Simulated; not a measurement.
# BGeH₂ (doublet): PBE, r2SCAN, PBE0, B3LYP, wB97M-V, B2PLYP, RPA-PBE over vertical spin and charge gaps, cc-pVDZ

How well do these functionals follow the top wave-function level for BGeH₂ (doublet) over vertical spin and charge gaps?

Method: cc-pVDZ, all electrons in the functionals, frozen cores in the correlation of double hybrids and RPA; program: unnamed code, Gaussian basis.

The runs, in order: PBE, r2SCAN, PBE0, B3LYP, wB97M-V, B2PLYP, RPA-PBE, at charge 0, doublet; charge 0, quartet; charge 1, singlet; charge 1, triplet.

5 further runs of the same task are left out: 5 set aside as unsound or not needed.

**1. The geometry**

The geometry is a PBE0/def2-TZVP stationary point (not a proven minimum). No spin-orbit coupling is included. The filled d shell of Ge may be among the frozen orbitals whatever the setting's name suggests; the logs give the count.

4 atoms, charge 0, spin multiplicity 2.

Atoms are counted from 1 here; the program's logs count them from 0.

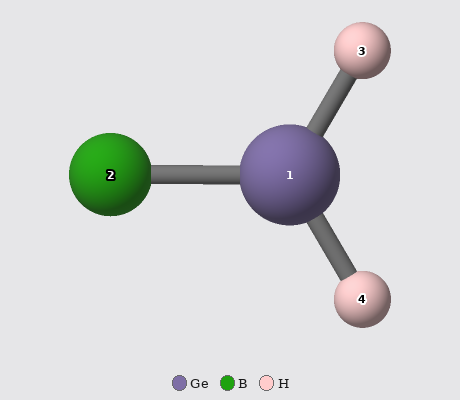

The structure; germanium purple, boron green, hydrogen pink; atoms are numbered from 1 in the order of the file.

No dispersion term is added; wB97M-V holds VV10 nonlocal correlation. B3LYP takes the VWN-RPA correlation.

The geometry shown and the zero of energy belong to the point charge 0, doublet. The yardstick, RCCSDTQ, and other wave-function levels (R restricted, U unrestricted, valence and pair active spaces) come from earlier runs.

**2. PBE, charge 0, doublet**

The input, in.yaml:

```yaml
crystal:
  periodic: [false, false, false]
  atoms:
    - {symbol: Ge, position_ang: [0.000000, 0.000000, -0.220401]}
    - {symbol: B, position_ang: [0.000000, 0.000000, 1.664781]}
    - {symbol: H, position_ang: [0.000000, 1.313392, -0.986177]}
    - {symbol: H, position_ang: [0.000000, -1.313392, -0.986177]}
basis:
  gaussian: {orbitals: cc-pVDZ}
magnetization: {spin_polarized: true, initial_magnetization: 1}
hamiltonian: {xc: {name: PBE}}
output: {orbitals: {seedname: orbitals}}
```

Run with:

```bash
$ dft run in.yaml --threads 1 --pin off --events-out ev --progress --plain --max-ram 4096MiB --backend cpu
```

Output, shortened:

```text
Functional definition: PBE
  name "PBE"
  cite "Perdew, Burke & Ernzerhof, Phys. Rev. Lett. 77, 3865 (1996) doi:10.1103/PhysRevLett.77.3865"
  parent pbe
[...]
645 factors; their error is unknown
[...]
mean field -57211.12172318 eV, -2102.4699442357 hartree, gradient 2.7e-6 eV, S^2 0.775976; 16 other end points of the search recorded, 0 dependent functions left out
reference -57211.12175336 eV, -2102.4699453447 hartree; 20, 19 occupied and 31, 32 virtual orbitals, 645 factors
Total energy: -57211.12175336 eV, -2102.4699453447 hartree
```

Run time: 7.5 s. Hardware: 1 thread of AMD EPYC 7R13, shared host.

From the report: ⟨S²⟩ of the determinant 0.776 (pure doublet: 0.75).

**3. PBE, charge 0, quartet**

Edit in.yaml of step 2 so:

```diff
@@ -9,3 +9,3 @@
   gaussian: {orbitals: cc-pVDZ}
-magnetization: {spin_polarized: true, initial_magnetization: 1}
+magnetization: {spin_polarized: true, initial_magnetization: 3}
 hamiltonian: {xc: {name: PBE}}
```

Launched as before.

Output, shortened:

```text
Functional definition: PBE
  name "PBE"
  cite "Perdew, Burke & Ernzerhof, Phys. Rev. Lett. 77, 3865 (1996) doi:10.1103/PhysRevLett.77.3865"
  parent pbe
[...]
645 factors; their error is unknown
[...]
mean field -57210.68351102 eV, -2102.4538402361 hartree, gradient 8.1e-5 eV, S^2 3.751363; 0 other end points of the search recorded, 0 dependent functions left out
reference -57210.68354239 eV, -2102.4538413889 hartree; 21, 18 occupied and 30, 33 virtual orbitals, 645 factors
Total energy: -57210.68354239 eV, -2102.4538413889 hartree
```

Run time: 1 s. Hardware: 1 thread of AMD EPYC 7R13, shared host.

From the report: ⟨S²⟩ of the determinant 3.751 (pure quartet: 3.75).

From charge 0, doublet: +0.438 eV.

**4. PBE, charge 1, singlet**

Edit in.yaml of step 3 so:

```diff
@@ -9,3 +9,4 @@
   gaussian: {orbitals: cc-pVDZ}
-magnetization: {spin_polarized: true, initial_magnetization: 3}
+total_charge: 1
+magnetization: {spin_polarized: true, initial_magnetization: 0}
 hamiltonian: {xc: {name: PBE}}
```

The command is unchanged.

Output, shortened:

```text
Functional definition: PBE
  name "PBE"
  cite "Perdew, Burke & Ernzerhof, Phys. Rev. Lett. 77, 3865 (1996) doi:10.1103/PhysRevLett.77.3865"
  parent pbe
[...]
645 factors; their error is unknown
[...]
mean field -57202.88312743 eV, -2102.1671814262 hartree, gradient 2.6e-6 eV, S^2 1.004288; 9 other end points of the search recorded, 0 dependent functions left out
reference -57202.88315910 eV, -2102.1671825899 hartree; 19, 19 occupied and 32, 32 virtual orbitals, 645 factors
Total energy: -57202.88315910 eV, -2102.1671825899 hartree
```

It took 8.5 s on 1 thread of AMD EPYC 7R13, shared host.

From the report: ⟨S²⟩ of the determinant 1.004 (pure singlet: 0.00). The determinant is far from a pure spin state, so its energy mixes those of several spin states (harmless only where they are near-degenerate, as at dissociation).

From charge 0, doublet: +8.239 eV.

**5. PBE, charge 1, triplet**

Edit in.yaml of step 4 so:

```diff
@@ -10,3 +10,3 @@
 total_charge: 1
-magnetization: {spin_polarized: true, initial_magnetization: 0}
+magnetization: {spin_polarized: true, initial_magnetization: 2}
 hamiltonian: {xc: {name: PBE}}
```

Same command.

Output, shortened:

```text
Functional definition: PBE
  name "PBE"
  cite "Perdew, Burke & Ernzerhof, Phys. Rev. Lett. 77, 3865 (1996) doi:10.1103/PhysRevLett.77.3865"
  parent pbe
[...]
645 factors; their error is unknown
[...]
mean field -57203.20485241 eV, -2102.1790046011 hartree, gradient 4.7e-5 eV, S^2 2.002463; 0 other end points of the search recorded, 0 dependent functions left out
reference -57203.20488575 eV, -2102.1790058263 hartree; 20, 18 occupied and 31, 33 virtual orbitals, 645 factors
Total energy: -57203.20488575 eV, -2102.1790058263 hartree
```

Wall time 1 s (1 thread of AMD EPYC 7R13, shared host).

From the report: ⟨S²⟩ of the determinant 2.002 (pure triplet: 2.00).

From charge 0, doublet: +7.917 eV.

**6. r2SCAN, charge 0, doublet**

Edit in.yaml of step 5 so:

```diff
@@ -9,5 +9,4 @@
   gaussian: {orbitals: cc-pVDZ}
-total_charge: 1
-magnetization: {spin_polarized: true, initial_magnetization: 2}
-hamiltonian: {xc: {name: PBE}}
-output: {orbitals: {seedname: orbitals}}
+magnetization: {spin_polarized: true, initial_magnetization: 1}
+hamiltonian: {xc: {name: r2SCAN}}
+output: {forces: true}
```

Same command.

Output:

```text
Functional definition: r2SCAN
  name "r2SCAN"
  cite "Furness, Kaplan, Ning, Perdew & Sun, J. Phys. Chem. Lett. 11, 8208 (2020) doi:10.1021/acs.jpclett.0c02405"
  cite "Furness, Kaplan, Ning, Perdew & Sun, J. Phys. Chem. Lett. 11, 9248 (2020) doi:10.1021/acs.jpclett.0c03077"
  parent r2scan
  parameter k0 = 0.174
  parameter k1 = 0.065
  parameter a1 = 4.9479
  exchange = r2scan_x(k0 = k0, k1 = k1, a1 = a1)
  correlation = r2scan_c
645 factors; their error is unknown
mean field evaluation 1: about -57219.0003 eV, gradient 9.5e0 eV
mean field evaluation 2: about -57214.2857 eV, gradient 2.3e1 eV
mean field evaluation 4: about -57220.0729 eV, gradient 3.7e0 eV
mean field evaluation 8: about -57220.2378 eV, gradient 2.2e-1 eV
mean field evaluation 16: about -57220.2287 eV, gradient 1.2e-4 eV
mean field evaluation 32: about -57220.2287 eV, gradient 7.2e-5 eV
mean field evaluation 64: about -57218.0563 eV, gradient 1.6e-2 eV
mean field evaluation 96: about -57219.7869 eV, gradient 1.1e-4 eV
mean field evaluation 128: about -57220.0069 eV, gradient 1.5e0 eV
mean field evaluation 160: about -57220.0549 eV, gradient 3.0e-2 eV
mean field evaluation 192: about -57218.6422 eV, gradient 5.7e0 eV
mean field -57220.22872737 eV, -2102.8046204666 hartree, gradient 1.0e-6 eV, S^2 0.859644; 21 other end points of the search recorded, 0 dependent functions left out
the calculation of the forces begins
reference -57220.22873728 eV, -2102.8046208309 hartree; 20, 19 occupied and 31, 32 virtual orbitals, 645 factors
Total energy: -57220.22873728 eV, -2102.8046208309 hartree
Atom 0 at     0.000000     0.000000    -0.220401 Å, force     0.000000     0.000000    -0.138199 eV/Å
Atom 1 at     0.000000     0.000000     1.664781 Å, force    -0.000000    -0.000000     0.186070 eV/Å
Atom 2 at     0.000000     1.313392    -0.986177 Å, force     0.000000     0.011632    -0.023935 eV/Å
Atom 3 at     0.000000    -1.313392    -0.986177 Å, force    -0.000000    -0.011632    -0.023935 eV/Å
Dipole moment:    -0.000000     0.000000    -0.094347 e Å
```

Run time: 32 s. Hardware: 1 thread of AMD EPYC 7R13, shared host.

From the report: ⟨S²⟩ of the determinant 0.860 (pure doublet: 0.75).

**7. r2SCAN, charge 0, quartet**

Edit in.yaml of step 6 so:

```diff
@@ -9,3 +9,3 @@
   gaussian: {orbitals: cc-pVDZ}
-magnetization: {spin_polarized: true, initial_magnetization: 1}
+magnetization: {spin_polarized: true, initial_magnetization: 3}
 hamiltonian: {xc: {name: r2SCAN}}
```

Same command.

Output:

```text
Functional definition: r2SCAN
  name "r2SCAN"
  cite "Furness, Kaplan, Ning, Perdew & Sun, J. Phys. Chem. Lett. 11, 8208 (2020) doi:10.1021/acs.jpclett.0c02405"
  cite "Furness, Kaplan, Ning, Perdew & Sun, J. Phys. Chem. Lett. 11, 9248 (2020) doi:10.1021/acs.jpclett.0c03077"
  parent r2scan
  parameter k0 = 0.174
  parameter k1 = 0.065
  parameter a1 = 4.9479
  exchange = r2scan_x(k0 = k0, k1 = k1, a1 = a1)
  correlation = r2scan_c
645 factors; their error is unknown
mean field evaluation 1: about -57219.1235 eV, gradient 9.9e0 eV
mean field evaluation 2: about -57218.9525 eV, gradient 1.1e1 eV
mean field evaluation 4: about -57219.9785 eV, gradient 5.4e-1 eV
mean field evaluation 8: about -57219.9702 eV, gradient 4.5e-2 eV
mean field evaluation 16: about -57219.9702 eV, gradient 1.9e-5 eV
mean field -57219.97017294 eV, -2102.7951187666 hartree, gradient 1.9e-5 eV, S^2 3.753290; 0 other end points of the search recorded, 0 dependent functions left out
the calculation of the forces begins
reference -57219.97018318 eV, -2102.7951191432 hartree; 21, 18 occupied and 30, 33 virtual orbitals, 645 factors
Total energy: -57219.97018318 eV, -2102.7951191432 hartree
Atom 0 at     0.000000     0.000000    -0.220401 Å, force    -0.000000     0.000000    -0.269320 eV/Å
Atom 1 at     0.000000     0.000000     1.664781 Å, force     0.000000    -0.000000     1.331745 eV/Å
Atom 2 at     0.000000     1.313392    -0.986177 Å, force     0.000000     0.102286    -0.531212 eV/Å
Atom 3 at     0.000000    -1.313392    -0.986177 Å, force     0.000000    -0.102286    -0.531212 eV/Å
Dipole moment:    -0.000000     0.000000    -0.351821 e Å
```

Wall time 2.4 s (1 thread of AMD EPYC 7R13, shared host).

From the report: ⟨S²⟩ of the determinant 3.753 (pure quartet: 3.75).

From charge 0, doublet: +0.259 eV.

**8. r2SCAN, charge 1, singlet**

Edit in.yaml of step 7 so:

```diff
@@ -9,3 +9,4 @@
   gaussian: {orbitals: cc-pVDZ}
-magnetization: {spin_polarized: true, initial_magnetization: 3}
+total_charge: 1
+magnetization: {spin_polarized: true, initial_magnetization: 0}
 hamiltonian: {xc: {name: r2SCAN}}
```

Same command.

Output:

```text
Functional definition: r2SCAN
  name "r2SCAN"
  cite "Furness, Kaplan, Ning, Perdew & Sun, J. Phys. Chem. Lett. 11, 8208 (2020) doi:10.1021/acs.jpclett.0c02405"
  cite "Furness, Kaplan, Ning, Perdew & Sun, J. Phys. Chem. Lett. 11, 9248 (2020) doi:10.1021/acs.jpclett.0c03077"
  parent r2scan
  parameter k0 = 0.174
  parameter k1 = 0.065
  parameter a1 = 4.9479
  exchange = r2scan_x(k0 = k0, k1 = k1, a1 = a1)
  correlation = r2scan_c
645 factors; their error is unknown
mean field evaluation 1: about -57207.7814 eV, gradient 1.4e1 eV
mean field evaluation 2: about -57204.5478 eV, gradient 2.6e1 eV
mean field evaluation 4: about -57208.4495 eV, gradient 1.2e1 eV
mean field evaluation 8: about -57207.0092 eV, gradient 1.7e1 eV
mean field evaluation 16: about -57211.8264 eV, gradient 1.7e0 eV
mean field evaluation 32: about -57211.9933 eV, gradient 1.8e-5 eV
mean field evaluation 64: about -57211.9925 eV, gradient 2.0e-1 eV
mean field -57211.99334794 eV, -2102.5019758549 hartree, gradient 3.5e-7 eV, S^2 1.009282; 5 other end points of the search recorded, 0 dependent functions left out
the calculation of the forces begins
reference -57211.99335856 eV, -2102.5019762453 hartree; 19, 19 occupied and 32, 32 virtual orbitals, 645 factors
Total energy: -57211.99335856 eV, -2102.5019762453 hartree
Atom 0 at     0.000000     0.000000    -0.220401 Å, force     0.000000     0.000000    -2.168084 eV/Å
Atom 1 at     0.000000     0.000000     1.664781 Å, force    -0.000000    -0.000000     1.946976 eV/Å
Atom 2 at     0.000000     1.313392    -0.986177 Å, force     0.000000     0.120654     0.110554 eV/Å
Atom 3 at     0.000000    -1.313392    -0.986177 Å, force     0.000000    -0.120654     0.110554 eV/Å
Dipole moment:    -0.000000    -0.000000     0.333137 e Å
```

Run time: 15 s. Hardware: 1 thread of AMD EPYC 7R13, shared host.

From the report: ⟨S²⟩ of the determinant 1.009 (pure singlet: 0.00). The determinant is far from a pure spin state, so its energy mixes those of several spin states (harmless only where they are near-degenerate, as at dissociation).

From charge 0, doublet: +8.235 eV.

**9. r2SCAN, charge 1, triplet**

Edit in.yaml of step 8 so:

```diff
@@ -10,4 +10,3 @@
 total_charge: 1
-magnetization: {spin_polarized: true, initial_magnetization: 0}
+magnetization: {spin_polarized: true, initial_magnetization: 2}
 hamiltonian: {xc: {name: r2SCAN}}
-output: {forces: true}
```

The command is unchanged.

Output, shortened:

```text
Functional definition: r2SCAN
  name "r2SCAN"
  cite "Furness, Kaplan, Ning, Perdew & Sun, J. Phys. Chem. Lett. 11, 8208 (2020) doi:10.1021/acs.jpclett.0c02405"
  cite "Furness, Kaplan, Ning, Perdew & Sun, J. Phys. Chem. Lett. 11, 9248 (2020) doi:10.1021/acs.jpclett.0c03077"
  parent r2scan
[...]
645 factors; their error is unknown
[...]
mean field -57212.36722985 eV, -2102.5157157616 hartree, gradient 4.3e-5 eV, S^2 2.004062; 0 other end points of the search recorded, 0 dependent functions left out
reference -57212.36724076 eV, -2102.5157161625 hartree; 20, 18 occupied and 31, 33 virtual orbitals, 645 factors
Total energy: -57212.36724076 eV, -2102.5157161625 hartree
```

Wall time 2.9 s (1 thread of AMD EPYC 7R13, shared host).

From the report: ⟨S²⟩ of the determinant 2.004 (pure triplet: 2.00).

From charge 0, doublet: +7.861 eV.

**10. PBE0, charge 0, doublet**

Edit in.yaml of step 9 so:

```diff
@@ -9,4 +9,4 @@
   gaussian: {orbitals: cc-pVDZ}
-total_charge: 1
-magnetization: {spin_polarized: true, initial_magnetization: 2}
-hamiltonian: {xc: {name: r2SCAN}}
+magnetization: {spin_polarized: true, initial_magnetization: 1}
+hamiltonian: {xc: {name: PBE0}}
+output: {forces: true, orbitals: {seedname: orbitals}}
```

Launched as before.

Output:

```text
Functional definition: PBE0
  name "PBE0"
  cite "Adamo & Barone, J. Chem. Phys. 110, 6158 (1999) doi:10.1063/1.478522"
  cite "Perdew, Burke & Ernzerhof, Phys. Rev. Lett. 77, 3865 (1996) doi:10.1103/PhysRevLett.77.3865"
  parent pbe
  parameter a = 0.25
  parameter kappa = 0.804
  parameter beta = 0.06672455060314922
  exchange = (1 - a)*pbe_x(kappa = kappa, mu = beta*pi^2/3) + a*exact_x
  correlation = pbe_c(beta = beta)
546 factors; integrals over basis functions are off by at most 1.0e-3 eV
mean field evaluation 1: about -57211.9258 eV, gradient 7.7e0 eV
mean field evaluation 2: about -57211.9942 eV, gradient 7.0e0 eV
mean field evaluation 4: about -57212.4359 eV, gradient 1.9e-1 eV
mean field evaluation 8: about -57212.4570 eV, gradient 2.9e-2 eV
mean field evaluation 16: about -57212.4570 eV, gradient 2.9e-5 eV
mean field evaluation 32: about -57212.4313 eV, gradient 4.8e-1 eV
mean field evaluation 64: about -57212.6658 eV, gradient 4.2e-1 eV
mean field -57212.77077384 eV, -2102.5305457299 hartree, gradient 6.2e-6 eV, S^2 0.808597; 7 other end points of the search recorded, 0 dependent functions left out
the calculation of the forces begins
reference -57212.77079658 eV, -2102.5305465655 hartree; 20, 19 occupied and 31, 32 virtual orbitals, 546 factors
Total energy: -57212.77079658 eV, -2102.5305465655 hartree
Atom 0 at     0.000000     0.000000    -0.220401 Å, force    -0.000000     0.000000    -0.062388 eV/Å
Atom 1 at     0.000000     0.000000     1.664781 Å, force    -0.000000    -0.000000     0.134706 eV/Å
Atom 2 at     0.000000     1.313392    -0.986177 Å, force     0.000000     0.063974    -0.036159 eV/Å
Atom 3 at     0.000000    -1.313392    -0.986177 Å, force     0.000000    -0.063974    -0.036159 eV/Å
Dipole moment:    -0.000000     0.000000    -0.113906 e Å
```

Run time: 7 s. Hardware: 1 thread of AMD EPYC 7R13, shared host.

From the report: ⟨S²⟩ of the determinant 0.809 (pure doublet: 0.75).

**11. PBE0, charge 0, quartet**

Edit in.yaml of step 10 so:

```diff
@@ -9,3 +9,3 @@
   gaussian: {orbitals: cc-pVDZ}
-magnetization: {spin_polarized: true, initial_magnetization: 1}
+magnetization: {spin_polarized: true, initial_magnetization: 3}
 hamiltonian: {xc: {name: PBE0}}
```

The command is unchanged.

Output:

```text
Functional definition: PBE0
  name "PBE0"
  cite "Adamo & Barone, J. Chem. Phys. 110, 6158 (1999) doi:10.1063/1.478522"
  cite "Perdew, Burke & Ernzerhof, Phys. Rev. Lett. 77, 3865 (1996) doi:10.1103/PhysRevLett.77.3865"
  parent pbe
  parameter a = 0.25
  parameter kappa = 0.804
  parameter beta = 0.06672455060314922
  exchange = (1 - a)*pbe_x(kappa = kappa, mu = beta*pi^2/3) + a*exact_x
  correlation = pbe_c(beta = beta)
546 factors; integrals over basis functions are off by at most 1.0e-3 eV
mean field evaluation 1: about -57211.7633 eV, gradient 8.1e0 eV
mean field evaluation 2: about -57212.0152 eV, gradient 6.8e0 eV
mean field evaluation 4: about -57212.4301 eV, gradient 3.9e-1 eV
mean field evaluation 8: about -57212.4625 eV, gradient 4.0e-2 eV
mean field evaluation 16: about -57212.4625 eV, gradient 5.4e-5 eV
mean field -57212.46253236 eV, -2102.5192180643 hartree, gradient 5.4e-5 eV, S^2 3.751727; 0 other end points of the search recorded, 0 dependent functions left out
the calculation of the forces begins
reference -57212.46255591 eV, -2102.5192189299 hartree; 21, 18 occupied and 30, 33 virtual orbitals, 546 factors
Total energy: -57212.46255591 eV, -2102.5192189299 hartree
Atom 0 at     0.000000     0.000000    -0.220401 Å, force    -0.000000     0.000000    -0.216922 eV/Å
Atom 1 at     0.000000     0.000000     1.664781 Å, force     0.000000    -0.000000     1.283461 eV/Å
Atom 2 at     0.000000     1.313392    -0.986177 Å, force     0.000000     0.137535    -0.533269 eV/Å
Atom 3 at     0.000000    -1.313392    -0.986177 Å, force     0.000000    -0.137535    -0.533269 eV/Å
Dipole moment:    -0.000000     0.000000    -0.375526 e Å
```

Wall time 1.8 s (1 thread of AMD EPYC 7R13, shared host).

From the report: ⟨S²⟩ of the determinant 3.752 (pure quartet: 3.75).

From charge 0, doublet: +0.308 eV.

[end of part 1 of 3]
